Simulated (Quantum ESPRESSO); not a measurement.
## Collinear magnetic orders of NiPS3 with Quantum ESPRESSO

Does NiPS3 prefer parallel or opposed moments?

Main program and level: Quantum ESPRESSO 7.5; PBE with U = 6 eV on Ni d (ortho-atomic projectors); plane waves with GBRV 1.5 PBE potentials, no spin-orbit coupling.

Experimental background.

“Spin wave Hamiltonian and anomalous scattering in NiPS3” (2023, arxiv:2302.07242) quotes from earlier work for NiPS3, monoclinic layered honeycomb (bulk crystal): moment (static ordered moment per Ni) 1.05 μB [Literature value quoted in discussion; moment reduced by quantum fluctuations].

## 1. Starting point

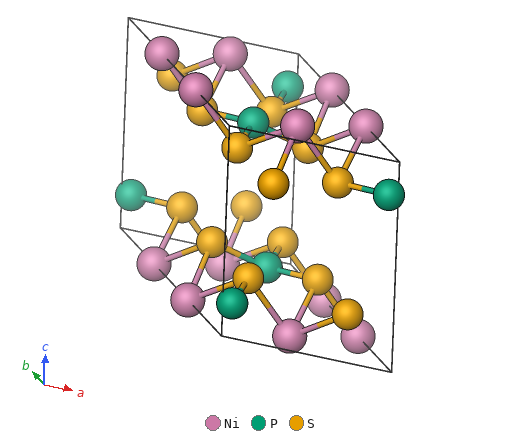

The cell as given, slightly off an axis (nickel pink, phosphorus teal, sulfur orange). This picture shows the conventional cell, with its axes. Some periodic images of atoms are drawn too.

The cell comes from Materials Project 2023-11-01, a database of computed structures, and need not be the stable phase.

## 2. Start 1: ferro ++

The signs are those of the starting moments on the seeded atoms, the atoms that are given a moment.

pw.in

```
&CONTROL
  calculation = 'scf'
  prefix = 'pwscf'
  outdir = './tmp'
  pseudo_dir = './pseudo'
  disk_io = 'nowf'
/
&SYSTEM
  ibrav = 0
  celldm(1) = 8
  nat = 10
  ntyp = 3
  ecutwfc = 40
  ecutrho = 280
  nbnd = 57
  occupations = 'smearing'
  smearing = 'fd'
  degauss = 0.00146997
  nspin = 2
  starting_magnetization(1) = 0.1111
  starting_magnetization(2) = 0
  starting_magnetization(3) = 0
/
&ELECTRONS
  conv_thr = 2d-08
  electron_maxstep = 150
  mixing_beta = 0.3
/
ATOMIC_SPECIES
Ni     58.6934 ni_pbe_v1.4.uspp.F.UPF
P      30.9738 p_pbe_v1.5.uspp.F.UPF
S      32.0600 s_pbe_v1.4.uspp.F.UPF
CELL_PARAMETERS alat
   0.6873347292854   -1.1910048505765    0.0000000000000
   0.6873347292854    1.1910048505765    0.0000000000000
  -0.4550299881378    0.0000000000000    1.5640861566726
ATOMIC_POSITIONS crystal
Ni      0.3331320000    0.6668680000    0.0000000000
Ni      0.6668680000    0.3331320000    0.0000000000
P       0.0552140000    0.0552140000    0.1648810000
P       0.9447860000    0.9447860000    0.8351190000
S       0.0762910000    0.4220480000    0.2292310000
S       0.5779520000    0.9237090000    0.7707690000
S       0.2695210000    0.2695210000    0.7706540000
S       0.7304790000    0.7304790000    0.2293460000
S       0.4220480000    0.0762910000    0.2292310000
S       0.9237090000    0.5779520000    0.7707690000
K_POINTS automatic
6 6 4 0 0 0
HUBBARD {ortho-atomic}
U Ni-3d 6.0000
```

Command:

```bash
$ OMP_NUM_THREADS=1 mpirun -n 8 pw.x -nk 8 -in pw.in > pw.out
```

The log of the run:

```text
Program PWSCF v.7.5 starts

     Message from routine setup:
     using ibrav=0 with symmetry is DISCOURAGED, use correct ibrav instead

     K-points division:     npool     =       8
     Subspace diagonalization in iterative solution of the eigenvalue problem:

     G-vector sticks info
     --------------------
     sticks:   dense  smooth     PW     G-vecs:    dense   smooth      PW
     Sum        2347    1345    421               103791    44835    7719

     Using Slab Decomposition

     bravais-lattice index     =            0
     lattice parameter (alat)  =       8.0000  a.u.
     unit-cell volume          =    1311.1200 (a.u.)^3
     number of atoms/cell      =           10
     number of atomic types    =            3
     number of electrons       =        82.00
     number of Kohn-Sham states=           57
     kinetic-energy cutoff     =      40.0000  Ry
     charge density cutoff     =     280.0000  Ry
     scf convergence threshold =      2.0E-08
     mixing beta               =       0.3000
     number of iterations used =            8  plain     mixing
     Exchange-correlation=  SLA  PW   PBX  PBC
                           (   1   4   3   4   0   0   0)
     Hubbard projectors: ortho-atomic
     Hubbard parameters of DFT+U (Dudarev formulation) in eV:
     U(Ni-3d) =  6.0000

     Internal variables: lda_plus_u =T, lda_plus_u_kind = 0

     Internal variables: orbital_resolved =F, hub_pot_fix =F, apply_U = F

     celldm(1)=   8.000000  celldm(2)=   0.000000  celldm(3)=   0.000000
     celldm(4)=   0.000000  celldm(5)=   0.000000  celldm(6)=   0.000000

     crystal axes: (cart. coord. in units of alat)
               a(1) = (   0.687335  -1.191005   0.000000 )
               a(2) = (   0.687335   1.191005   0.000000 )
               a(3) = (  -0.455030   0.000000   1.564086 )

     reciprocal axes: (cart. coord. in units 2 pi/alat)
               b(1) = (  0.727448 -0.419814  0.211632 )
               b(2) = (  0.727448  0.419814  0.211632 )
               b(3) = ( -0.000000  0.000000  0.639351 )

     PseudoPot. # 1 for Ni read from file:
     ni_pbe_v1.4.uspp.F.UPF
     Pseudo is Ultrasoft + core correction, Zval = 18.0
     Generated by new atomic code, or converted to UPF format
     Using radial grid of  865 points,  6 beta functions with:
                l(1) =   0
                l(2) =   0
                l(3) =   1
                l(4) =   1
                l(5) =   2
                l(6) =   2
     Q(r) pseudized with 10 coefficients,  rinner =    0.980   0.980   0.980
                                                       0.980   0.980

     PseudoPot. # 2 for P  read from file:
     p_pbe_v1.5.uspp.F.UPF
     Pseudo is Ultrasoft + core correction, Zval =  5.0
     Generated by new atomic code, or converted to UPF format
     Using radial grid of  903 points,  6 beta functions with:
                l(1) =   0
                l(2) =   0
                l(3) =   1
                l(4) =   1
                l(5) =   2
                l(6) =   2
     Q(r) pseudized with  8 coefficients,  rinner =    1.300   1.300   1.300
                                                       1.300   1.300

     PseudoPot. # 3 for S  read from file:
     s_pbe_v1.4.uspp.F.UPF
     Pseudo is Ultrasoft + core correction, Zval =  6.0
     Generated by new atomic code, or converted to UPF format
     Using radial grid of  907 points,  6 beta functions with:
                l(1) =   0
                l(2) =   0
                l(3) =   1
                l(4) =   1
                l(5) =   2
                l(6) =   2
     Q(r) pseudized with  8 coefficients,  rinner =    1.300   1.300   1.300
                                                       1.300   1.300

     atomic species   valence    mass     pseudopotential
     Ni               18.00    58.69340     Ni( 1.00)
     P                 5.00    30.97380     P ( 1.00)
     S                 6.00    32.06000     S ( 1.00)

     Starting magnetic structure
     atomic species   magnetization
     Ni              0.111
     P               0.000
     S               0.000

      4 Sym. Ops., with inversion, found

   Cartesian axes

     site n.     atom                  positions (alat units)
         1        Ni     tau(   1) = (   0.6873347   0.3974812   0.0000000  )
         2        Ni     tau(   2) = (   0.6873347  -0.3974812   0.0000000  )
         3        P      tau(   3) = (   0.0008752   0.0000000   0.2578881  )
         4        P      tau(   4) = (   0.9187643  -0.0000000   1.3061981  )
         5        S      tau(   5) = (   0.2382187   0.4117983   0.3585370  )
         6        S      tau(   6) = (   0.6814207   0.4117983   1.2055491  )
         7        S      tau(   7) = (   0.0198316  -0.0000000   1.2053693  )
         8        S      tau(   8) = (   0.8998079  -0.0000000   0.3587169  )
         9        S      tau(   9) = (   0.2382187  -0.4117983   0.3585370  )
        10        S      tau(  10) = (   0.6814207  -0.4117983   1.2055491  )

     number of k points=    47  Fermi-Dirac smearing, width (Ry)=  0.0015
                       cart. coord. in units 2pi/alat
        k(    1) = (   0.0000000   0.0000000   0.0000000), wk =   0.0069444
        k(    2) = (   0.0000000   0.0000000   0.1598377), wk =   0.0138889
        k(    3) = (   0.0000000   0.0000000  -0.3196755), wk =   0.0069444
        k(    4) = (   0.1212413   0.0699689   0.0352720), wk =   0.0277778
        k(    5) = (   0.1212413   0.0699689   0.1951097), wk =   0.0277778
        [... 42 further k-points ...]

     Dense  grid:   103791 G-vectors     FFT dimensions: (  60,  60,  72)

     Smooth grid:    44835 G-vectors     FFT dimensions: (  45,  45,  54)

     Check: negative core charge=   -0.000004
     Generating pointlists ...
     new r_m :   0.2371 (alat units)  1.8970 (a.u.) for type    1
     new r_m :   0.2004 (alat units)  1.6033 (a.u.) for type    2
     new r_m :   0.2004 (alat units)  1.6033 (a.u.) for type    3

     Initial potential from superposition of free atoms

     starting charge      77.9995, renormalised to      82.0000

     STARTING HUBBARD OCCUPATIONS:

     =================== HUBBARD OCCUPATIONS ===================
     ------------------------ ATOM    1 ------------------------
     Tr[ns(  1)] (up, down, total) =   5.00000  3.00000  8.00000
     Atomic magnetic moment for atom   1 =   2.00000
     [... lines left out ...]
     ------------------------ ATOM    2 ------------------------
     Tr[ns(  2)] (up, down, total) =   5.00000  3.00000  8.00000
     Atomic magnetic moment for atom   2 =   2.00000
     [... lines left out ...]
     Number of occupied Hubbard levels =   16.0000

     Atomic wfc used for Hubbard projectors are orthogonalized

     Starting wfcs are   58 randomized atomic wfcs

     Self-consistent Calculation

     iteration #  1     ecut=    40.00 Ry     beta= 0.30
     Davidson diagonalization with overlap
     ethr =  1.00E-02,  avg # of iterations =  5.7

     =================== HUBBARD OCCUPATIONS ===================
     ------------------------ ATOM    1 ------------------------
     Tr[ns(  1)] (up, down, total) =   4.40528  0.88907  5.29436
     Atomic magnetic moment for atom   1 =   3.51621
     [... lines left out ...]
     ------------------------ ATOM    2 ------------------------
     Tr[ns(  2)] (up, down, total) =   4.40528  0.88907  5.29436
     Atomic magnetic moment for atom   2 =   3.51621
     [... lines left out ...]
     Number of occupied Hubbard levels =   10.5887

     total energy              =    -852.96767421 Ry
     estimated scf accuracy    <      26.31025147 Ry

     total magnetization       =     7.20 Bohr mag/cell
     absolute magnetization    =     7.60 Bohr mag/cell

     iteration #  2     ecut=    40.00 Ry     beta= 0.30
     Davidson diagonalization with overlap
     ethr =  1.00E-02,  avg # of iterations =  3.0

     total energy              =    -860.32427359 Ry
     estimated scf accuracy    <      26.25729925 Ry

     total magnetization       =     0.38 Bohr mag/cell
     absolute magnetization    =     0.43 Bohr mag/cell

     iteration #  3     ecut=    40.00 Ry     beta= 0.30
     Davidson diagonalization with overlap
     ethr =  1.00E-02,  avg # of iterations =  2.0

     total energy              =    -861.28512578 Ry
     estimated scf accuracy    <       3.48051921 Ry

     total magnetization       =     3.11 Bohr mag/cell
     absolute magnetization    =     3.16 Bohr mag/cell

     [... further iterations left out ...]

     iteration # 17     ecut=    40.00 Ry     beta= 0.30
     Davidson diagonalization with overlap
     ethr =  4.13E-10,  avg # of iterations =  2.1

     total energy              =    -862.07897513 Ry
     estimated scf accuracy    <       0.00000013 Ry

     total magnetization       =     4.00 Bohr mag/cell
     absolute magnetization    =     4.15 Bohr mag/cell

     iteration # 18     ecut=    40.00 Ry     beta= 0.30
     Davidson diagonalization with overlap
     ethr =  1.57E-10,  avg # of iterations =  2.1

     total energy              =    -862.07897545 Ry
     estimated scf accuracy    <       0.00000024 Ry

     total magnetization       =     4.00 Bohr mag/cell
     absolute magnetization    =     4.15 Bohr mag/cell

     iteration # 19     ecut=    40.00 Ry     beta= 0.30
     Davidson diagonalization with overlap
     ethr =  1.57E-10,  avg # of iterations =  2.0

     total energy              =    -862.07897572 Ry
     estimated scf accuracy    <       0.00000003 Ry

     total magnetization       =     4.00 Bohr mag/cell
     absolute magnetization    =     4.15 Bohr mag/cell

     iteration # 20     ecut=    40.00 Ry     beta= 0.30
     Davidson diagonalization with overlap
     ethr =  3.75E-11,  avg # of iterations =  1.8

     Magnetic moment per site  (integrated on atomic sphere of radius R)
     atom   1 (R=0.237)  charge= 16.3420  magn=  1.5360
     atom   2 (R=0.237)  charge= 16.3420  magn=  1.5360
     atom   3 (R=0.200)  charge=  2.0840  magn=  0.0159
     atom   4 (R=0.200)  charge=  2.0840  magn=  0.0159
     atom   5 (R=0.200)  charge=  3.0798  magn=  0.0766
     atom   6 (R=0.200)  charge=  3.0798  magn=  0.0766
     atom   7 (R=0.200)  charge=  3.0799  magn=  0.0769
     atom   8 (R=0.200)  charge=  3.0799  magn=  0.0769
     atom   9 (R=0.200)  charge=  3.0798  magn=  0.0766
     atom  10 (R=0.200)  charge=  3.0798  magn=  0.0766

     End of self-consistent calculation

     =================== HUBBARD OCCUPATIONS ===================
     ------------------------ ATOM    1 ------------------------
     Tr[ns(  1)] (up, down, total) =   4.95305  3.42896  8.38200
     Atomic magnetic moment for atom   1 =   1.52409
     [... lines left out ...]
     ------------------------ ATOM    2 ------------------------
     Tr[ns(  2)] (up, down, total) =   4.95305  3.42896  8.38200
     Atomic magnetic moment for atom   2 =   1.52409
     [... lines left out ...]
     Number of occupied Hubbard levels =   16.7640

     [... lines left out ...]
     the Fermi energy is     7.1026 ev

!    total energy              =    -862.07897586 Ry
     estimated scf accuracy    <          8.7E-10 Ry
     smearing contrib. (-TS)   =      -0.00000000 Ry
     internal energy E=F+TS    =    -862.07897586 Ry

     The total energy is F=E-TS. E is the sum of the following terms:
     one-electron contribution =    -814.60783113 Ry
     hartree contribution      =     438.14546809 Ry
     xc contribution           =    -133.87957687 Ry
     ewald contribution        =    -351.94062086 Ry
     Hubbard energy            =       0.20358490 Ry

     total magnetization       =     4.00 Bohr mag/cell
     absolute magnetization    =     4.15 Bohr mag/cell

     convergence has been achieved in  20 iterations

=------------------------------------------------------------------------------=
   JOB DONE.
=------------------------------------------------------------------------------=
```

It took 2.2 min on 8 MPI ranks of Intel Xeon 6975P-C (Granite Rapids), shared host; peak memory 2 GiB; 17 min of CPU time.

Spin moment in the atom's sphere by atom:

| atom | spin moment in the atom's sphere (μB) |
| --- | --- |
| Ni1 | 1.54 |
| Ni2 | 1.54 |
| P3 | 0.02 |
| P4 | 0.02 |
| S5 | 0.08 |
| S6 | 0.08 |
| S7 | 0.08 |
| S8 | 0.08 |
| S9 | 0.08 |
| S10 | 0.08 |

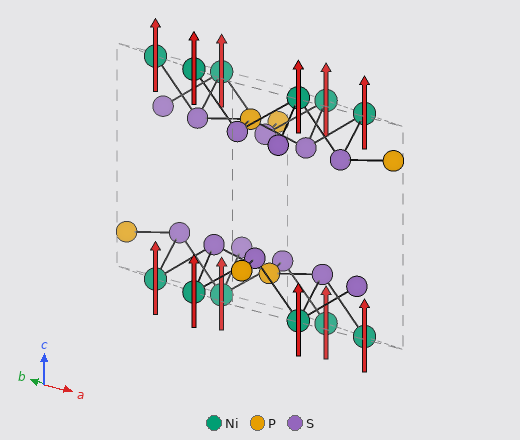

Spin moment in the atom's sphere as arrows, the longest 1.54 μB. Up and down stand for the sign. Arrows give size and sign along the axis of quantisation, drawn up and down the page. Some periodic images of atoms are drawn too.

This step gave:

| Property | Result |
| --- | --- |
| smearing term TS | 1.44e-14 eV |
| magnetization | 4 μB |
| absolute magnetization | 4.151 μB |
| final state | ferromagnetic |

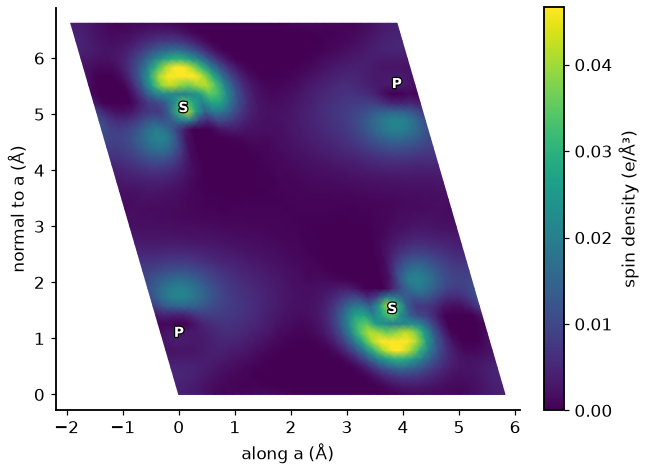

Spin density in the ac plane of the conventional cell at fractional y = 0.000, with atoms of P and S within 0.2 Å of it.

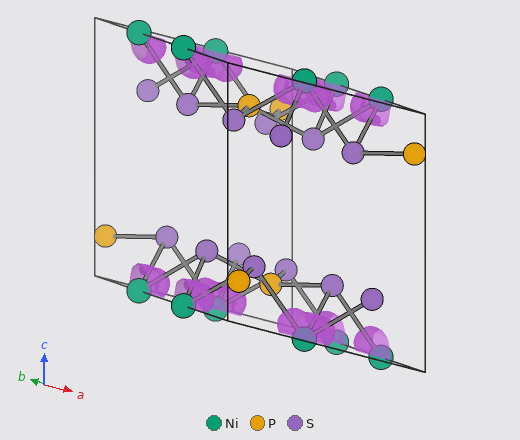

Surface of spin density = 0.094 e/Å³, which holds about 70 % of the integral of its size.

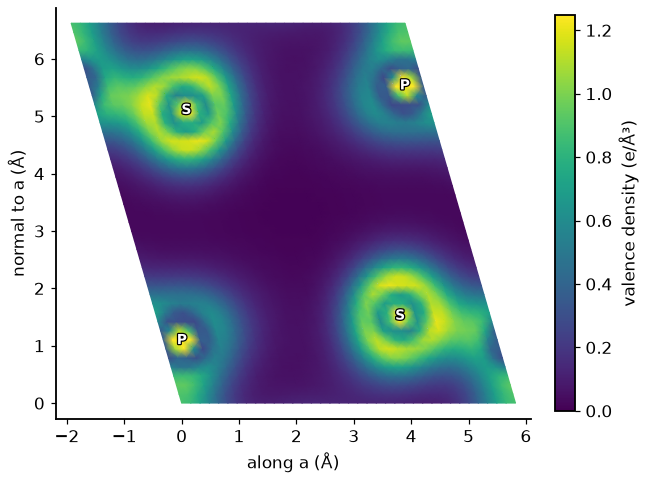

Valence density in the ac plane of the conventional cell at fractional y = 0.000, with atoms of P and S within 0.2 Å of it. It is the smooth field of the valence electrons, not physical close to the nuclei.

[end of part 1 of 3]

[Logs and program files are shortened in this print: banners, set-up blocks, solver, clock and traceback lines can be left out without a mark of their own.]

[Logs are printed without paths, hosts, clocks, repeated set-up lines and the standing remarks that a program may print on its own settings, such as how far it seeks lower states.]

[Hosts, paths, dates, database ids (printed as entryN), source tags and the programs' standing remarks are cut or masked in the printed files.]

[Where a cell is said to come from a database of computed structures, the database is the Materials Project.]
